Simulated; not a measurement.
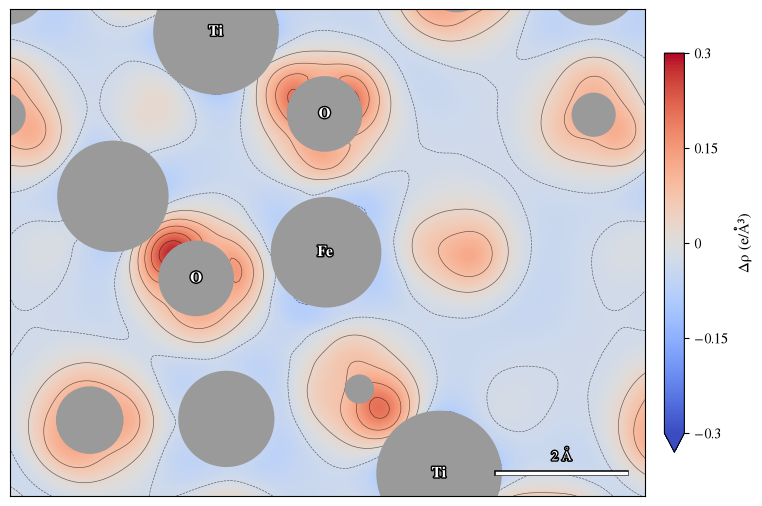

The picture shows: Ti2MnFeO6. Deformation density (self-consistent density less superposed neutral spherical atoms): a map on the (111) plane of the conventional cell of the magnetic structure, with grey discs over the atomic cores. Cores are masked to 1.0 Å (Ti), 0.9 Å (Mn), 0.9 Å (Fe) and 0.6 Å (O).

Space group P1; not relaxed (largest force 0.5 eV/Å); the calculation finds a residual pressure of about −10 GPa at this fixed cell; spin-polarised. It comes out metallic at this level (no Hubbard term), which in such compounds can be an artefact. Net moment 1.0 μB in the 10-atom cell of the calculation; other magnetic orders weren't tried. The cell comes from a database of computed structures, not from a measurement.

Level of theory: DFT PBEsol, scalar-relativistic, plane waves, PAW.

In a PAW calculation such maps are meaningful between the atoms, not at the nuclei.

Question: Read the map: where is density gained and where lost?

Answer: O–Ti (1.87 Å): Δρ is +0.17 e/Å³ at the midpoint (inside or at the edge of a masked core, so read it with care) (this contact isn't in the plane drawn).
Fe–O (2.06 Å): Δρ is +0.04 e/Å³ at the midpoint (close to a masked core, so read it with care).
Mn–O (2.12 Å): Δρ is +0.03 e/Å³ at the midpoint (close to a masked core, so read it with care) (this contact isn't in the plane drawn).
Fe–Ti (3.02 Å): Δρ is −0.04 e/Å³ at the midpoint (this contact isn't in the plane drawn).
Over the whole cell, outside the masked cores, the largest gain lies at the edge of the masked core of O, and the largest loss lies at the edge of the masked cores of Ti and Fe.
In all about 0.27 e an atom is rearranged against the free atoms.
Bader charges: Ti +2.17, Mn +1.51, Fe +1.41 and O −1.21 e.

The run took 13 min on 2 threads of Arm Neoverse N1 (shared host), peak memory 1.5 GiB.
